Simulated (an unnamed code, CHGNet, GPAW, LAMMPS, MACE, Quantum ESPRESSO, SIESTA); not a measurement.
# Quantum ESPRESSO runs on liquid 46P2O5-23Na2O-23ZnO-8NiO (mol %) at 1800 K (59 atoms)

Aim: run liquid 46P2O5-23Na2O-23ZnO-8NiO (mol %) at 1800 K (59 atoms) in Quantum ESPRESSO and see how near its forces come to a plane-wave reference.

Method: the method is named at each step, in Quantum ESPRESSO 7.5.

## 1. Starting point

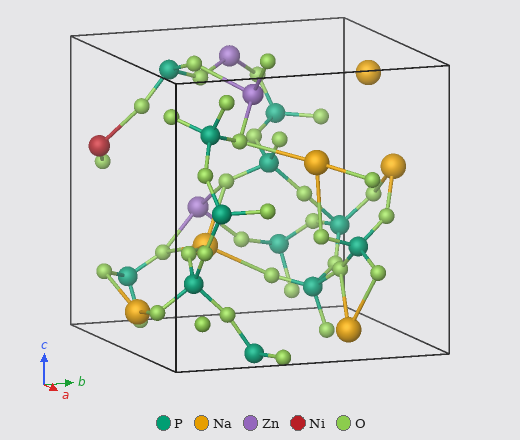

The cell as given, slightly off an axis (phosphorus teal, sodium orange, zinc purple, nickel red, oxygen green). Bonds to atoms that aren't drawn are left out.

The cell holds 59 atoms: 12 P, 6 Na, 3 Zn, 1 Ni and 37 O. Cell: a = 9.787 Å, b = 9.787 Å, c = 9.787 Å, α = 90.0°, β = 90.0°, γ = 90.0°. 59 atoms (12 P, 6 Na, 3 Zn, 1 Ni, 37 O) placed at random at 2.82 g/cm³, melted at 4000 K for 10 ps at fixed volume with the Morse and Coulomb pair potential with partial charges (Pedone, Malavasi, Menziani, Cormack and Segre, J. Phys. Chem. B 110, 11780 (2006)). Snapshot at the end of a hold of 10 ps at 1800 K and zero pressure.

The yardstick, on the same geometry:

```
method                                           : Kohn-Sham DFT, PBE, PAW, plane waves (unnamed code); cutoff 420 eV, Γ point, fermi-dirac smearing of 0.05 eV, spin polarised, started with a moment on one atom, ending at 1.9 μB in the cell; PAW set soft_2
r.m.s. force component                           : 2.284 eV/Å
longest force                                    : 9.556 eV/Å
pressure                                         : 1.939 GPa
spacing of highest filled and lowest empty level : 0.2778 eV
SCF cycles                                       : 34
time                                             : 39 s on 4 threads of Arm Neoverse V1, shared host
CPU time                                         : 2.5 min
```

## 2. PBE, sssp-1.3.0-efficiency, 60/480 Ry

Method: Kohn-Sham DFT, PBE, SSSP efficiency 1.3.0 pseudopotentials, plane waves.

File pw.in:

```
&control
  calculation = 'scf'
  pseudo_dir = './pseudo'
  outdir = './tmp'
  disk_io = 'none'
  tprnfor = .true.
  tstress = .true.
/
&system
  ibrav = 0
  nat = 59
  ntyp = 5
  ecutwfc = 60
  ecutrho = 480
  nosym = .true.
  occupations = 'smearing'
  smearing = 'fd'
  degauss = 0.003675
  nspin = 2
  starting_magnetization(4) = 0.5
/
&electrons
  conv_thr = 2.9e-07
  electron_maxstep = 100
  mixing_beta = 0.2
  mixing_mode = 'local-TF'
  diagonalization = 'david'
/
ATOMIC_SPECIES
P 30.974 P.upf
Na 22.990 Na.upf
Zn 65.380 Zn.upf
Ni1 58.693 Ni.upf
O 15.999 O.upf
CELL_PARAMETERS angstrom
9.78720 0.00000 0.00000
0.00000 9.78720 0.00000
0.00000 0.00000 9.78720
ATOMIC_POSITIONS crystal
P 0.48065 0.70059 0.16640
P 0.28995 0.87238 0.33735
P 0.03351 0.74913 0.23716
P 0.13375 0.15711 0.17923
P 0.90767 0.20263 0.51924
P 0.79186 0.36634 0.00801
P 0.29735 0.61081 0.57078
P 0.03859 0.73463 0.69279
P 0.74248 0.16396 0.25281
P 0.73246 0.76972 0.34272
P 0.70032 0.24069 0.75607
P 0.27113 0.25554 0.91233
Na 0.58418 0.95538 0.58444
Na 0.37670 0.34777 0.31423
Na 0.45945 0.06773 0.11550
Na 0.79070 0.71237 0.06742
Na 0.41681 0.92866 0.88349
Na 0.73792 0.61555 0.64459
Zn 0.51169 0.46986 0.85243
Zn 0.11428 0.53719 0.91595
Zn 0.09645 0.42918 0.39602
Ni1 0.18121 0.03497 0.64744
O 0.92915 0.41961 0.01256
O 0.01279 0.11220 0.56086
O 0.41193 0.60588 0.67149
O 0.79932 0.18450 0.63639
O 0.84212 0.16711 0.37587
O 0.60626 0.13508 0.81127
O 0.27329 0.46425 0.51239
O 0.78623 0.26777 0.88236
O 0.35062 0.97288 0.44983
O 0.89329 0.78066 0.27700
O 0.28751 0.14916 0.79528
O 0.00650 0.68155 0.82393
O 0.41776 0.29113 0.95524
O 0.99384 0.09934 0.15930
O 0.23003 0.03423 0.22047
O 0.41797 0.57441 0.20310
O 0.62865 0.37572 0.71481
O 0.31102 0.73504 0.45830
O 0.71103 0.04310 0.15537
O 0.06825 0.78284 0.07973
O 0.74981 0.62778 0.38838
O 0.14943 0.61339 0.63828
O 0.11856 0.87024 0.68526
O 0.17408 0.18761 0.03163
O 0.66846 0.46351 0.99387
O 0.37402 0.82456 0.22074
O 0.13178 0.83638 0.32705
O 0.50484 0.74219 0.01764
O 0.15540 0.27778 0.25837
O 0.22252 0.38867 0.86829
O 0.96554 0.34878 0.53009
O 0.61023 0.19709 0.33419
O 0.07118 0.59724 0.26884
O 0.60068 0.75482 0.24392
O 0.69878 0.88629 0.43515
O 0.76866 0.27762 0.14341
O 0.91426 0.75126 0.60486
K_POINTS gamma
```

Started as:

```
> OMP_NUM_THREADS=1 mpirun -np 4 pw.x -in pw.in > output.txt
```

Numbers of over 12 decimals in the logs are rounded to 6 here.

Output:

```text
Program PWSCF
     gamma-point specific algorithms are used
     one sub-group per band group will be used
     scalapack distributed-memory algorithm (size of sub-group:  2*  2 procs)
     Parallelization info
     sticks:   dense  smooth     PW     G-vecs:    dense   smooth      PW
     Min        3266    1629    403               280918    99263   12375
     Max        3268    1632    406               280920    99272   12382
     Sum       13069    6525   1617              1123677   397079   49509
     bravais-lattice index     =            0
     lattice parameter (alat)  =      18.4951  a.u.
     unit-cell volume          =    6326.6235 (a.u.)^3
     number of atoms/cell      =           59
     number of atomic types    =            5
     number of electrons       =       414.00
     number of Kohn-Sham states=          248
     kinetic-energy cutoff     =      60.0000  Ry
     charge density cutoff     =     480.0000  Ry
     scf convergence threshold =      2.9E-07
     mixing beta               =       0.2000
     number of iterations used =            8  local-TF  mixing
     Exchange-correlation= SLA  PW   PBX  PBC
                           (   1   4   3   4   0   0   0)
     crystal axes: (cart. coord. in units of alat)
               a(1) = (   1.000000   0.000000   0.000000 )
               a(2) = (   0.000000   1.000000   0.000000 )
               a(3) = (   0.000000   0.000000   1.000000 )
     reciprocal axes: (cart. coord. in units 2 pi/alat)
               b(1) = (  1.000000  0.000000  0.000000 )
               b(2) = (  0.000000  1.000000  0.000000 )
               b(3) = (  0.000000  0.000000  1.000000 )
     PseudoPot. # 1 for P :
     Pseudo is Ultrasoft + core correction, Zval =  5.0
     PseudoPot. # 2 for Na:
     Pseudo is Ultrasoft, Zval =  9.0
     PseudoPot. # 3 for Zn:
     Pseudo is Ultrasoft, Zval = 20.0
     PseudoPot. # 4 for Ni:
     Pseudo is Ultrasoft + core correction, Zval = 18.0
     PseudoPot. # 5 for O :
     Pseudo is Projector augmented-wave + core cor, Zval =  6.0
     atomic species   valence    mass     pseudopotential
     P                 5.00    30.97400     P ( 1.00)
     Na                9.00    22.99000     Na( 1.00)
     Zn               20.00    65.38000     Zn( 1.00)
     Ni1              18.00    58.69300     Ni( 1.00)
     O                 6.00    15.99900     O ( 1.00)
     Starting magnetic structure
     atomic species   magnetization
     P               0.000
     Na              0.000
     Zn              0.000
     Ni1             0.500
     O               0.000
     No symmetry found
   Cartesian axes
     number of k points=     1  Fermi-Dirac smearing, width (Ry)=  0.0037
                       cart. coord. in units 2pi/alat
        k(    1) = (   0.0000000   0.0000000   0.0000000), wk =   1.0000000
     Dense  grid:   561839 G-vectors     FFT dimensions: ( 135, 135, 135)
     Smooth grid:   198540 G-vectors     FFT dimensions: (  96,  96,  96)
     Check: negative core charge=   -0.000001
     Generating pointlists ...
     new r_m :   0.0597 (alat units)  1.1045 (a.u.) for type    1
     new r_m :   0.0827 (alat units)  1.5295 (a.u.) for type    2
     new r_m :   0.0783 (alat units)  1.4485 (a.u.) for type    3
     new r_m :   0.0744 (alat units)  1.3752 (a.u.) for type    4
     new r_m :   0.0597 (alat units)  1.1045 (a.u.) for type    5
     Initial potential from superposition of free atoms
     starting charge     411.9599, renormalised to     414.0000
     Starting wfcs are  278 randomized atomic wfcs
     Self-consistent Calculation
     iteration #  1     ecut=    60.00 Ry     beta= 0.20
     total energy              =   -4014.35391665 Ry
     estimated scf accuracy    <      47.70017101 Ry
     total magnetization       =     0.10 Bohr mag/cell
     absolute magnetization    =     0.97 Bohr mag/cell
     iteration #  2     ecut=    60.00 Ry     beta= 0.20
     total energy              =   -4013.94200455 Ry
     estimated scf accuracy    <      30.84698267 Ry
     total magnetization       =     0.01 Bohr mag/cell
     absolute magnetization    =     0.99 Bohr mag/cell
     iteration #  3     ecut=    60.00 Ry     beta= 0.20
     total energy              =   -4013.35296784 Ry
     estimated scf accuracy    <      14.12297094 Ry
     total magnetization       =     0.93 Bohr mag/cell
     absolute magnetization    =     1.11 Bohr mag/cell
[...]
negative rho (up, down):  1.364E-07 0.000E+00
[...]
negative rho (up, down):  4.883E-05 1.752E-05
[...]
negative rho (up, down):  3.029E-06 2.018E-07
[...]
negative rho (up, down):  2.772E-06 2.782E-06
[...]
negative rho (up, down):  6.642E-08 6.471E-08
[...]
total energy              =   -4012.23170813 Ry
[...]
iteration # 36     ecut=    60.00 Ry     beta= 0.20
     total energy              =   -4012.23170806 Ry
     estimated scf accuracy    <       0.00000318 Ry
     total magnetization       =     1.92 Bohr mag/cell
     absolute magnetization    =     2.00 Bohr mag/cell
     iteration # 37     ecut=    60.00 Ry     beta= 0.20
     Magnetic moment per site  (integrated on atomic sphere of radius R)
     atom   1 (R=0.060)  charge=  0.6486  magn= -0.0000
     atom   2 (R=0.060)  charge=  0.5808  magn= -0.0001
     atom   3 (R=0.060)  charge=  0.6225  magn= -0.0000
[...]
atom  58 (R=0.060)  charge=  3.8966  magn=  0.0003
     atom  59 (R=0.060)  charge=  3.8220  magn=  0.0132
     End of self-consistent calculation
 ------ SPIN UP ------------
          k = 0.0000 0.0000 0.0000 ( 24755 PWs)   bands (ev):
  -122.9692-122.9024-121.4812-101.3935 -77.2170 -77.1753 -77.1312 -77.0934
   -77.0817 -77.0521 -75.7100 -75.6813 -75.6401 -62.3881 -61.8179 -61.1071
   -50.0318 -49.1671 -48.6453 -48.4057 -48.4041 -47.6540 -22.0472 -21.9299
   -21.8541 -21.2030 -21.0842 -21.0496 -20.7988 -20.6375 -20.6138 -20.5462
[...]
------ SPIN DOWN ----------
          k = 0.0000 0.0000 0.0000 ( 24755 PWs)   bands (ev):
  -122.9691-122.9024-121.4811 -99.3460 -77.2169 -77.1753 -77.1311 -77.0934
[...]
9.5977   9.7065   9.8403   9.9334   9.9955  10.0522  10.1707  10.2208
    10.2970  10.4613  10.5893  10.6739  10.7409  10.7599  10.7862  10.8774
     the Fermi energy is     3.2246 ev
!    total energy              =   -4012.23170814 Ry
     estimated scf accuracy    <       0.00000016 Ry
     smearing contrib. (-TS)   =      -0.00274020 Ry
     internal energy E=F+TS    =   -4012.22896794 Ry
     The total energy is F=E-TS. E is the sum of the following terms:
     one-electron contribution =   -3472.83552307 Ry
     hartree contribution      =    1890.59040306 Ry
     xc contribution           =    -581.63950166 Ry
     ewald contribution        =   -1496.56445621 Ry
     one-center paw contrib.   =    -351.77989007 Ry
     total magnetization       =     1.93 Bohr mag/cell
     absolute magnetization    =     2.00 Bohr mag/cell
     convergence has been achieved in  37 iterations
     Forces acting on atoms (cartesian axes, Ry/au):
     atom    1 type  1   force =    -0.07566924    0.09533446   -0.12033628
     atom    2 type  1   force =    -0.08404020    0.14402448    0.24642247
     atom    3 type  1   force =     0.26301982   -0.14287130   -0.22682632
[...]
atom   58 type  5   force =     0.02886607    0.10893406   -0.04672212
     atom   59 type  5   force =    -0.01247763   -0.02470358   -0.00823644
     Total force =     1.210626     Total SCF correction =     0.001628
     Computing stress (Cartesian axis) and pressure
          total   stress  (Ry/bohr**3)                   (kbar)     P=       24.76
   0.00027133  -0.00000881   0.00001734           39.91       -1.30        2.55
  -0.00000881   0.00012339   0.00008937           -1.30       18.15       13.15
   0.00001734   0.00008937   0.00011029            2.55       13.15       16.22
     Message from routine punch:
     Nothing written, as per user request (disk_io='none')
```

Banners, paths, timers and routine set-up lines are dropped from the logs unmarked, and long logs keep their key lines alone; longer cuts are marked.

Against the reference:

```
r.m.s. force component                  : 2.34 eV/Å
r.m.s. difference of force components   : 106.2 meV/Å
longest difference of force vectors     : 359.2 meV/Å
force difference over r.m.s. force      : 4.652 %
slope of forces against the reference's : 1.024
correlation of force components         : 0.9992
pressure                                : 2.476 GPa
pressure difference                     : 0.5374 GPa
```

Length of the force difference by element (eV/Å):

```csv
element,atoms,mean,most
Na,6,0.04,0.12
Ni,1,0.071,0.071
O,37,0.18,0.36
P,12,0.18,0.24
Zn,3,0.018,0.03
```

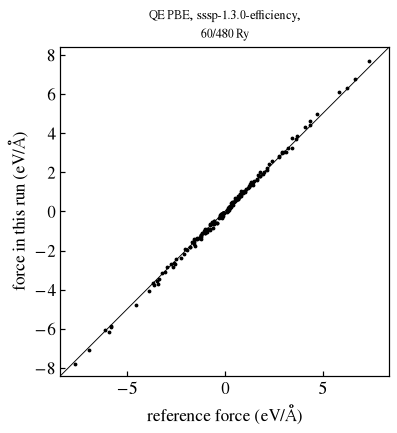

Force components against those of the reference; the line marks equality.

A closer look about O52, picked at random: 9 atoms, nearest first, numbered in the order of the input, with positions taken from that point.

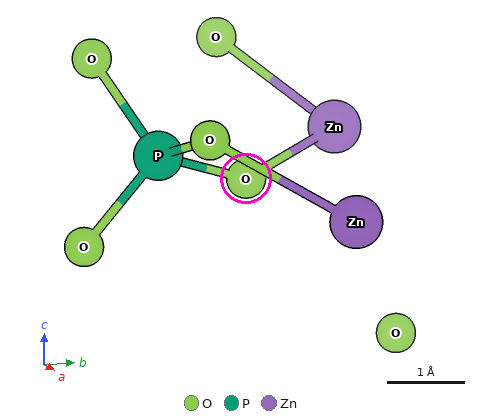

The atoms of the table, within 3.2 Å (arrows a, b, c point along x, y, z); some may hide others; the central atom is ringed.

```csv
atom,x,y,z,distance (Å),moment (μB),Fx,Fy,Fz (eV/Å)
O52,0.00,0.00,0.00,0.00,0.00,-3.45,4.97,-1.65
P12,0.48,-1.30,0.43,1.45,0.00,2.12,-4.06,0.97
Zn20,-1.06,1.45,0.47,1.86,0.00,-1.81,0.39,0.25
O35,1.91,-0.95,0.85,2.30,0.01,1.03,-0.13,1.49
O33,0.64,-2.34,-0.71,2.53,0.04,-1.20,-1.09,-0.28
O46,-0.47,-1.97,1.60,2.58,0.00,3.05,1.82,-5.89
Zn19,2.83,0.79,-0.16,2.94,0.00,-0.27,-1.43,0.30
O23,-2.87,0.30,1.41,3.21,0.00,3.76,2.56,-0.10
O44,-0.72,2.20,-2.25,3.23,0.01,-1.31,2.01,0.94
```

Forces lie 4.7 % from the reference's.

## 3. Summary of results

| Property | Result |
| --- | --- |
| force difference from the reference | QE PBE, sssp-1.3.0-efficiency, 60/480 Ry, 4.7 % |

In words: PBE on plane waves or a grid with other potentials, cutoffs or grids differs from the reference by 4.7 % (QE PBE, sssp-1.3.0-efficiency, 60/480 Ry) of the r.m.s. force; this holds the reference's own error, so differences of a few per cent don't tell which side is nearer the exact PBE result (QE's 60 Ry are 816 eV, against the reference's 420 eV). The potentials hold different valence shells: 390 electrons in the reference, 414 in Quantum ESPRESSO with SSSP; this bears on differences. The frame stands for 1800 K, but pressures are static and levels are smeared at 580 K, under the temperature of the frame, which matters where levels are partly filled. In the spin-polarised runs the search for a state of lower energy was switched off. The network of bonds at the start is that of the classical potential that made the cell, and needn't be the one that DFT or experiment would give. The run was spin polarised, started with a moment on one atom, ending at 1.9 μB in the cell; that starting order needn't be the real material's, and it bears on forces, charges and levels. With open d shells in the cell, the level spacing can be one between d levels of these ions, not the gap of the host. The moments were started parallel, whereas the real liquid is a paramagnet at this temperature. Without a Hubbard term or exact exchange, open shells on Ni are likely too delocalised. The electronic-structure runs sample only Γ, in a cell whose shortest periodic width is 10 Å.

[Also dropped from logs without a mark: logging warnings of Python, and SIESTA's first energy breakdown and zero terms.]

[Logs are printed without paths, hosts, clocks, repeated set-up lines and the standing remarks that a program may print on its own settings, such as how far it seeks lower states.]

[Hosts, paths, dates, database ids (printed as entryN), source tags and the programs' standing remarks are cut or masked in the printed files.]
